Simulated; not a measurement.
# Single-point calculation of CH4MgSi

System: CH4MgSi.
Method: RKS r2SCAN-D4/def2-TZVPP.

The geometry comes from this level: PBE0-D4/def2-TZVP.

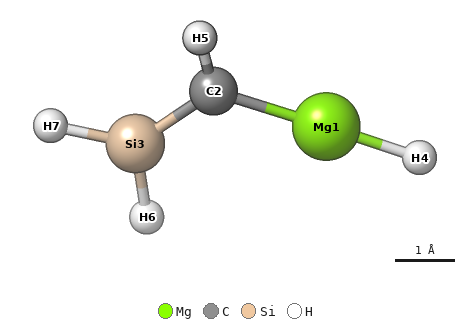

Figure 1. The input geometry (ball-and-stick view, seen at a tilt; atoms are numbered from 1 in the order of the input). Sticks mark near contacts.

Input
```yaml
crystal:
  periodic: [false, false, false]
  atoms:
    - {symbol: Mg, position_ang: [-1.684724, -0.029940, -0.580254]}
    - {symbol: C, position_ang: [-0.033257, -0.488012, 0.533766]}
    - {symbol: Si, position_ang: [1.120101, 0.692768, 0.942144]}
    - {symbol: H, position_ang: [-3.049997, 0.382835, -1.509684]}
    - {symbol: H, position_ang: [0.162805, -1.496123, 0.900875]}
    - {symbol: H, position_ang: [0.960171, 2.101458, 0.498203]}
    - {symbol: H, position_ang: [2.363394, 0.517791, 1.738969]}
basis:
  gaussian: {orbitals: def2-TZVPP}
hamiltonian: {xc: r2scan, dispersion: d4}
```

Run on 2 threads of Intel Xeon, 11 GiB of memory available, shared host.

Command:
```bash
dft run in.yaml --threads 2 --pin off --events-out ev --progress --plain --max-ram 4352MiB
```

What the program printed
```
Functional definition: r2SCAN
  name "r2SCAN"
  cite "Furness, Kaplan, Ning, Perdew & Sun, J. Phys. Chem. Lett. 11, 8208 (2020) doi:10.1021/acs.jpclett.0c02405"
  cite "Furness, Kaplan, Ning, Perdew & Sun, J. Phys. Chem. Lett. 11, 9248 (2020) doi:10.1021/acs.jpclett.0c03077"
  parent r2scan
  parameter k0 = 0.174
  parameter k1 = 0.065
  parameter a1 = 4.9479
  exchange = r2scan_x(k0 = k0, k1 = k1, a1 = a1)
  correlation = r2scan_c
992 factors; their error is unknown
mean field evaluation 1: about -14406.8000 eV, gradient 7.3e1 eV
mean field evaluation 2: about -14356.6098 eV, gradient 1.2e2 eV
mean field evaluation 4: about -14420.2321 eV, gradient 1.0e1 eV
mean field evaluation 8: about -14420.6036 eV, gradient 1.7e-1 eV
mean field evaluation 16: about -14420.5790 eV, gradient 1.8e-4 eV
mean field -14420.57901910 eV, -529.9465043324 hartree, gradient 3.8e-5 eV, S^2 0.000000; 0 other end points of the search recorded, 0 dependent functions left out
reference -14420.57903537 eV, -529.9465049302 hartree; 18, 18 occupied and 143, 143 virtual orbitals, 992 factors
Total energy: -14420.61126710 eV, -529.9476894245 hartree
```

Key numbers

```csv
quantity,value
outcome,converged
total energy,−14420.6113 eV
mean-field energy,−14420.5790 eV
dispersion energy,−0.0322 eV
SCF solution under orbital rotations,stable
wall time,1.5 s (CPU time 2.7 s)
peak memory,0.21 GiB
```
